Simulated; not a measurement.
# Magnetic order in a calculation of Li₂MnBr₄

Li₂MnBr₄, orthorhombic, space group Cmmm (No. 65). Collinear spins, PBEsol+U. Red arrows stand for moments up, blue ones for moments down; the arrows' direction in space is only a way to draw them. Other atoms are drawn small. Thin lines mark a cell that repeats in the calculation.

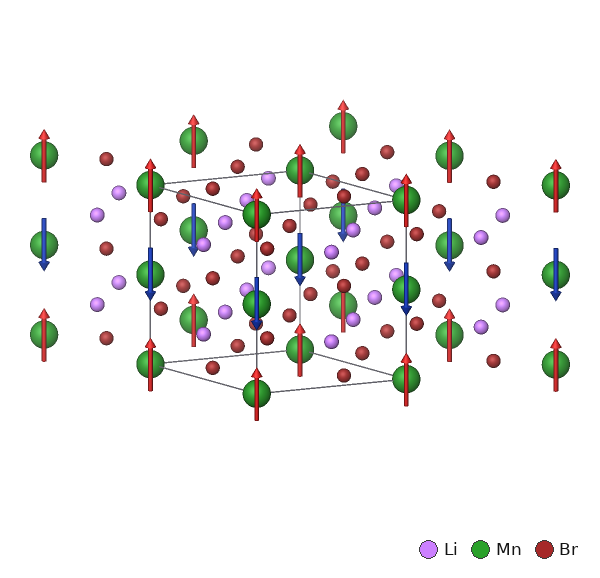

The Mn atoms carry 4.53 μB each, as the program attributes them to the atoms. Counted once each, as many moments point up as down, so the order is antiferromagnetic; the picture shows some atoms more than once. Seen from any one Mn atom, both Mn at 3.86 Å are antiparallel; all four Mn at 6.74 Å are parallel. One run doesn't tell whether another order has a lower energy.

Run time: 33 s on 4 threads of Arm Neoverse V1, shared host (SCF, PBEsol+U, spin-polarised, Li2MnBr4, 14 atoms, k-mesh 6×6×4, cutoff 420 eV).
